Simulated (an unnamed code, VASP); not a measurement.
# VPt3 in two plane-wave programs

One calculation is typed for both programs; each brings its own data sets and cutoff. How far apart do they land?

Program: the unnamed code. Level of theory: plane waves, with VASP 6.6.1 beside it; relaxation of cell and atoms at PBEsol. Results are calculated unless marked as measured.

**1. Starting point**

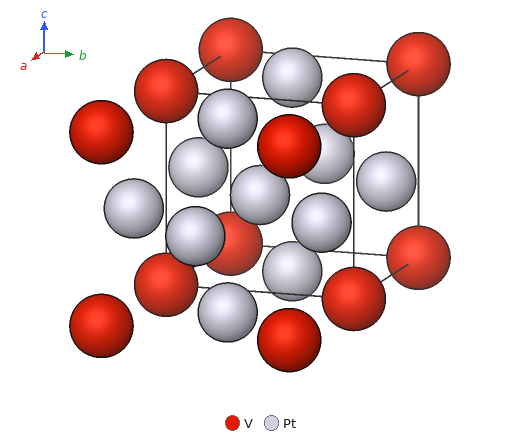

The cell as given, slightly off an axis (vanadium red, platinum light grey). 2×1×1 cells are drawn. Some periodic images of atoms are drawn too.

**2. VASP: relaxation of cell and atoms, PBEsol**

The relaxed volume is the usual yardstick between codes: its relative difference is about their pressure difference at one cell divided by the bulk modulus.

Lines of VASP's logs that name or quote its potential files are left out.

File INCAR:

```
SYSTEM = VPt3
PREC = Accurate
ENCUT = 520
EDIFF = 1E-06
NELM = 100
ISMEAR = -1
SIGMA = 0.05
LREAL = .FALSE.
ALGO = Normal
GGA = PS
NBANDS = 31
ISPIN = 2
MAGMOM = 2 0 0 0
LASPH = .TRUE.
LMAXMIX = 4
LORBIT = 11
LWAVE = .FALSE.
LCHARG = .FALSE.
KPAR = 2
IBRION = 2
NSW = 60
ISIF = 3
EDIFFG = -0.01
```

File POSCAR:

```
VPt3
1.0
    3.8790000000      0.0000000000      0.0000000000
    0.0000000000      3.8790000000      0.0000000000
    0.0000000000      0.0000000000      3.8790000000
V Pt
1 3
Direct
    0.0000000000      0.0000000000      0.0000000000
    0.0000000000      0.5000000000      0.5000000000
    0.5000000000      0.0000000000      0.5000000000
    0.5000000000      0.5000000000      0.0000000000
```

File KPOINTS:

```
Automatic mesh
0
Gamma
6 6 6
0 0 0
```

The projector-augmented-wave data sets are V_sv and Pt (PBE family, release 64).

On the command line:

```console
> mpirun -np 2 vasp_std
```

Numbers of over 12 decimals in the logs are rounded to 6 here.

The program printed:

```text
[banner, memory and clock lines left out]
running    2 mpi-ranks, on    1 nodes
 distrk:  each k-point on    1 cores,    2 groups
 distr:  one band on    1 cores,    1 groups

 POSCAR found type information on POSCAR V Pt
 POSCAR found :  2 types and       4 ions
|                                                                             |
|               ----> ADVICE to this user running VASP <----                  |
|                                                                             |
|     You enforced a specific xc type in the INCAR file but a different       |
|     [... a line on the potential file left out ...]
|     I HOPE YOU KNOW WHAT YOU ARE DOING!                                     |
|                                                                             |

 LDA part: xc-table for (Slater+PW92), standard interpolation
 POSCAR, INCAR and KPOINTS ok, starting setup
 FFT: planning ... GRIDC
 FFT: planning ... GRID_SOFT
 FFT: planning ... GRID
 WAVECAR not read
 entering main loop
       N       E                     dE             d eps       ncg     rms          rms(c)
DAV:   1     0.348203814528E+03    0.34820E+03   -0.21619E+04  2480   0.142E+03
DAV:   2    -0.241149228541E+02   -0.37232E+03   -0.35376E+03  2648   0.377E+02
DAV:   3    -0.355207814465E+02   -0.11406E+02   -0.11157E+02  2844   0.711E+01
DAV:   4    -0.356348317848E+02   -0.11405E+00   -0.11398E+00  2753   0.704E+00
DAV:   5    -0.356366954237E+02   -0.18636E-02   -0.18635E-02  2844   0.971E-01    0.295E+01
DAV:   6    -0.389691897005E+02   -0.33325E+01   -0.40992E+01  2508   0.366E+01    0.301E+01
DAV:   7    -0.336721538099E+02    0.52970E+01   -0.48553E+01  2721   0.559E+01    0.156E+01
DAV:   8    -0.324156847850E+02    0.12565E+01   -0.15510E+00  2522   0.929E+00    0.649E+00
DAV:   9    -0.322692841476E+02    0.14640E+00   -0.55748E-01  2780   0.383E+00    0.283E+00
DAV:  10    -0.323443116370E+02   -0.75027E-01   -0.13563E-01  2755   0.158E+00    0.250E+00
DAV:  11    -0.323389597702E+02    0.53519E-02   -0.56503E-02  2675   0.128E+00    0.109E+00
DAV:  12    -0.323369300275E+02    0.20297E-02   -0.83425E-03  2662   0.495E-01    0.570E-01
DAV:  13    -0.323369097801E+02    0.20247E-04   -0.14830E-03  2715   0.206E-01    0.290E-01
DAV:  14    -0.323366458158E+02    0.26396E-03   -0.12426E-03  2763   0.201E-01    0.500E-02
DAV:  15    -0.323366779770E+02   -0.32161E-04   -0.11655E-04  2827   0.585E-02    0.795E-02
DAV:  16    -0.323366665471E+02    0.11430E-04   -0.79647E-05  2669   0.537E-02    0.184E-02
DAV:  17    -0.323366666833E+02   -0.13619E-06   -0.90434E-06  2411   0.171E-02
   1 F= -.32336667E+02 E0= -.32316561E+02  d E =-.323367E+02  mag=     1.2724
 curvature:   0.00 expect dE= 0.000E+00 dE for cont linesearch  0.000E+00
 trial: gam= 0.00000 g(F)=  0.000E+00 g(S)=  0.231E-01 ort = 0.000E+00 (trialstep = 0.100E+01)
 search vector abs. value=  0.231E-01
 bond charge predicted
       N       E                     dE             d eps       ncg     rms          rms(c)
DAV:   1    -0.327262834622E+02   -0.38962E+00   -0.80546E+00  2508   0.239E+01    0.594E+00
DAV:   2    -0.325354227464E+02    0.19086E+00   -0.16982E+00  2508   0.106E+01    0.564E+00
DAV:   3    -0.324322760880E+02    0.10315E+00   -0.21650E+00  2529   0.901E+00    0.405E+00
DAV:   4    -0.323198840165E+02    0.11239E+00   -0.22126E-01  2522   0.370E+00    0.985E-01
DAV:   5    -0.323182685867E+02    0.16154E-02   -0.20907E-02  2684   0.713E-01    0.442E-01
DAV:   6    -0.323183097307E+02   -0.41144E-04   -0.97498E-04  2529   0.245E-01    0.216E-01
DAV:   7    -0.323179793413E+02    0.33039E-03   -0.12544E-03  2665   0.202E-01    0.566E-02
DAV:   8    -0.323180043937E+02   -0.25052E-04   -0.51832E-05  2648   0.488E-02    0.253E-02
DAV:   9    -0.323180052116E+02   -0.81788E-06   -0.17302E-05  2598   0.249E-02    0.732E-03
DAV:  10    -0.323180051644E+02    0.47154E-07   -0.49487E-07  1303   0.618E-03
   2 F= -.32318005E+02 E0= -.32298503E+02  d E =0.186615E-01  mag=     1.2750
 trial-energy change:    0.018662  1 .order    0.019313   -0.023084    0.061710
 step:   0.2816(harm=  0.2722)  dis= 0.00000  next Energy=   -32.339931 (dE=-0.326E-02)
 bond charge predicted
       N       E                     dE             d eps       ncg     rms          rms(c)
DAV:   1    -0.325524067592E+02   -0.23440E+00   -0.42265E+00  2508   0.174E+01    0.420E+00
DAV:   2    -0.325054962710E+02    0.46910E-01   -0.12655E+00  2501   0.895E+00    0.472E+00
DAV:   3    -0.323739146590E+02    0.13158E+00   -0.10109E+00  2508   0.598E+00    0.274E+00
DAV:   4    -0.323408719979E+02    0.33043E-01   -0.14223E-01  2494   0.278E+00    0.551E-01
DAV:   5    -0.323403050099E+02    0.56699E-03   -0.79852E-03  2543   0.672E-01    0.431E-01
DAV:   6    -0.323402103825E+02    0.94627E-04   -0.51004E-04  2606   0.147E-01    0.218E-01
DAV:   7    -0.323399997363E+02    0.21065E-03   -0.50635E-04  2666   0.144E-01    0.357E-02
DAV:   9    -0.323400015787E+02   -0.97459E-06   -0.24797E-06  1825   0.105E-02
   3 F= -.32340002E+02 E0= -.32320073E+02  d E =-.333490E-02  mag=     1.2731
 curvature:  -0.14 expect dE=-0.662E-06 dE for cont linesearch -0.662E-06
 trial: gam= 0.00000 g(F)=  0.179E-64 g(S)=  0.486E-05 ort =-0.335E-03 (trialstep = 0.856E+00)
 search vector abs. value=  0.486E-05
 reached required accuracy - stopping structural energy minimisation
```

From OUTCAR (step 2):

```text
ion  position               nearest neighbor table
   1  0.000  0.000  0.000-   2 2.74   3 2.74   4 2.74   2 2.74   3 2.74   2 2.74   4 2.74   2 2.74
                             3 2.74   4 2.74   3 2.74   4 2.74
   2  0.000  0.500  0.500-   1 2.74   3 2.74   4 2.74   1 2.74   4 2.74   1 2.74   3 2.74   1 2.74
                             3 2.74   4 2.74   4 2.74   3 2.74
   3  0.500  0.000  0.500-   1 2.74   2 2.74   4 2.74   1 2.74   4 2.74   2 2.74   4 2.74   4 2.74
                             1 2.74   2 2.74   1 2.74   2 2.74
   4  0.500  0.500  0.000-   1 2.74   2 2.74   3 2.74   2 2.74   3 2.74   1 2.74   3 2.74   3 2.74
                             1 2.74   2 2.74   2 2.74   1 2.74

  LATTYP: Found a simple cubic cell.
 ALAT       =     3.8790000000

 Subroutine GETGRP returns: Found 48 space group operations
 (whereof 48 operations were pure point group operations)

The static configuration has the point symmetry O_h .

 Found     20 irreducible k-points:

   k-points           NKPTS =     20   k-points in BZ     NKDIM =     20   number of bands    NBANDS=     31

   dimension x,y,z NGX =    30 NGY =   30 NGZ =   30
   dimension x,y,z NGXF=    60 NGYF=   60 NGZF=   60

   ENCUT  =  520.0 eV  38.22 Ry    6.18 a.u.   7.21  7.21  7.21*2*pi/ulx,y,z

   NELECT =      43.0000    total number of electrons

 k-points in reciprocal lattice and weights: Automatic mesh
   0.00000000  0.00000000  0.00000000       0.005
   0.16666667  0.00000000  0.00000000       0.028
   0.33333333  0.00000000  0.00000000       0.028
   0.50000000  0.00000000  0.00000000       0.014
   0.16666667  0.16666667  0.00000000       0.056
   0.33333333  0.16666667  0.00000000       0.111
   0.50000000  0.16666667  0.00000000       0.056
   0.33333333  0.33333333  0.00000000       0.056
   0.50000000  0.33333333  0.00000000       0.056
[...]
0.50000000  0.50000000  0.33333333       0.028
   0.50000000  0.50000000  0.50000000       0.005

 average (electrostatic) potential at core
       1 -69.3241       2 -62.8350       3 -62.8350       4 -62.8350

 E-fermi :  11.4915

 spin component 1
 k-point     1 :       0.0000    0.0000    0.0000
  band No.  band energies     occupation
    ...
     13       8.0061      1.00000
     14       8.0061      1.00000
     15       9.9950      1.00000
     16       9.9950      1.00000
     17      11.2917      0.98194
     18      11.8286      0.00118
     19      11.8286      0.00118
     20      11.8286      0.00118
     21      12.2685      0.00000
     22      12.2685      0.00000
    ...

 k-point     2 :       0.1667    0.0000    0.0000
  band No.  band energies     occupation
    ...
     15       9.6788      1.00000
     16      10.0553      1.00000
     17      10.4318      1.00000
     18      10.4318      1.00000
     19      10.9370      0.99998
     20      11.5123      0.39718
     21      11.8296      0.00115
     22      12.1138      0.00000
     23      12.1373      0.00000
     24      12.1561      0.00000
    ...

 k-point     3 :       0.3333    0.0000    0.0000
  band No.  band energies     occupation
    ...
     18       9.3149      1.00000
     19       9.8407      1.00000
     20      10.3183      1.00000
     21      11.3146      0.97171
     22      11.3146      0.97171
     23      11.4930      0.49228
     24      11.8294      0.00116
     25      11.8316      0.00111
     26      12.8700      0.00000
     27      17.3965      0.00000
    ...

 k-point     4 :       0.5000    0.0000    0.0000
  band No.  band energies     occupation
    ...
     19       9.1465      1.00000
     20      10.3799      1.00000
     21      10.8351      1.00000
     22      10.8351      1.00000
     23      11.1797      0.99805
     24      11.6820      0.02164
     25      11.8325      0.00109
     26      12.8685      0.00000
     27      18.7906      0.00000
     28      19.3175      0.00000
    ...

 k-point     5 :       0.1667    0.1667    0.0000
  band No.  band energies     occupation
    ...
     17       9.8553      1.00000
     18       9.8695      1.00000
     19      10.6990      1.00000
     20      10.7743      1.00000
     21      11.3947      0.87383
     22      11.8319      0.00110
     23      11.8792      0.00043
     24      12.1789      0.00000
     25      12.5484      0.00000
     26      13.6121      0.00000
    ...

 k-point     6 :       0.3333    0.1667    0.0000
  band No.  band energies     occupation
    ...
     18       9.4029      1.00000
     19       9.9853      1.00000
     20      10.1950      1.00000
     21      10.9844      0.99996
     22      11.3222      0.96726
     23      11.5627      0.19386
     24      11.6761      0.02431
     25      12.3901      0.00000
     26      12.4590      0.00000
     27      15.5972      0.00000
    ...

  Total        0.0115955      0.0115955      0.0115955      0.0000000     -0.0000000      0.0000000
  in kB        0.3209061      0.3209061      0.3209061      0.0000000     -0.0000000      0.0000000
  external PRESSURE =       0.3209061 kB  Pullay stress =       0.0000000 kB

  energy-cutoff  :      520.00
  volume of cell :       57.89
      direct lattice vectors                 reciprocal lattice vectors
     3.868478751  0.000000000 -0.000000000     0.258499546 -0.000000000  0.000000000
     0.000000000  3.868478751  0.000000000    -0.000000000  0.258499546 -0.000000000
    -0.000000000  0.000000000  3.868478751     0.000000000 -0.000000000  0.258499546

 POSITION                                       TOTAL-FORCE (eV/Angst)
 -----------------------------------------------------------------------------------
      0.00000      0.00000      0.00000        -0.000000      0.000000      0.000000
      0.00000      1.93424      1.93424         0.000000     -0.000000      0.000000
      1.93424      0.00000      1.93424        -0.000000      0.000000      0.000000
      1.93424      1.93424      0.00000        -0.000000     -0.000000      0.000000
 -----------------------------------------------------------------------------------
    total drift:                                0.000000      0.000000     -0.000000

  FREE ENERGIE OF THE ION-ELECTRON SYSTEM (eV)
  ---------------------------------------------------
  free  energy   TOTEN  =       -32.3400015787 eV

  energy  without entropy=      -32.3001448617  energy(sigma->0) =      -32.32007322

 reached required accuracy - stopping structural energy minimisation

 total charge
# of ion       s       p       d       tot
------------------------------------------
    1        2.264   6.194   2.955  11.412
    2        0.696   0.699   8.046   9.441
    3        0.696   0.699   8.046   9.441
    4        0.696   0.699   8.046   9.441
--------------------------------------------------
tot          4.352   8.290  27.092  39.735

 magnetization (x)
# of ion       s       p       d       tot
------------------------------------------
    1        0.013   0.016   1.342   1.371
    2       -0.006   0.000  -0.065  -0.071
    3       -0.006   0.000  -0.065  -0.071
    4       -0.006   0.000  -0.065  -0.071
--------------------------------------------------
tot         -0.006   0.017   1.148   1.158

[... 6 further parts left out ...]
```

CONTCAR:

```
VPt3
   1.00000000000000
     3.8684787513647798    0.0000000000000000   -0.0000000000000000
     0.0000000000000000    3.8684787513647798    0.0000000000000000
    -0.0000000000000000    0.0000000000000000    3.8684787513647798
  V               Pt
     1     3
Direct
     0.0000000000000000    0.0000000000000000    0.0000000000000000
     0.0000000000000000    0.5000000000000000    0.5000000000000000
     0.5000000000000000    0.0000000000000000    0.5000000000000000
     0.5000000000000000    0.5000000000000000    0.0000000000000000
```

(Part 1 of 2 ends here.)

[Lines on the potential files, build, host, timing and source positions are cut from VASP's logs without a mark.]

[Logs are printed without paths, hosts, clocks, repeated set-up lines and the standing remarks that a program may print on its own settings, such as how far it seeks lower states.]

[Hosts, paths, dates, database ids (printed as entryN), source tags and the programs' standing remarks are cut or masked in the printed files.]
